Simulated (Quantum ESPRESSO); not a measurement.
# How the atoms of BaO₂ vibrate

BaO₂ in the orthorhombic space group Cmmm; a = 3.909 Å, b = 6.816 Å and c = 3.460 Å. The arrows show how the atoms move in two of the vibrations at the zone centre; half a period later all arrows turn round. Modes computed with LDA in Quantum ESPRESSO (a plane-wave cutoff of 612 eV and 8 × 8 × 6 k-points), at the computed lattice constants.

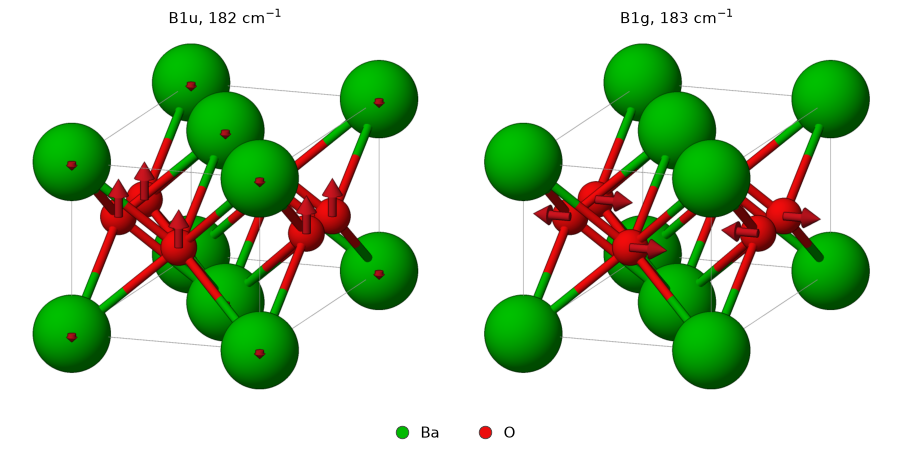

- The B1u mode at 182 cm⁻¹: O has 81 % of the kinetic energy. It absorbs infrared light.
- The B1g mode at 183 cm⁻¹: the Ba atom stays at rest and the O atoms move. It absorbs no infrared light.
- For polar vibrations these are the transverse frequencies; the longitudinal partner, which the crystal's own electric field lifts, lies higher.

The run says nothing on whether this crystal structure is the stable one.

Wall times in the study that this comes from, which may hold more runs than are used here (LDA, BaO2, 3 atoms, k-mesh 8×8×6, cutoff 45 Ry), on shared hosts:

| program | run | hardware | wall time |
| --- | --- | --- | --- |
| Quantum ESPRESSO's pw.x | SCF | 4 MPI ranks of Arm Neoverse V1 | 11 s |
| Quantum ESPRESSO's ph.x | phonons by linear response | 4 MPI ranks of Arm Neoverse V1 | 3.6 min |
| Quantum ESPRESSO's dynmat.x | zone-centre modes, IR and Raman | 1 thread of Arm Neoverse V1 | 0.45 s |

Each time is that of one step. Some steps read the files of earlier runs, which need not all be listed here.

[This study's Quantum ESPRESSO runs used version 7.5.]
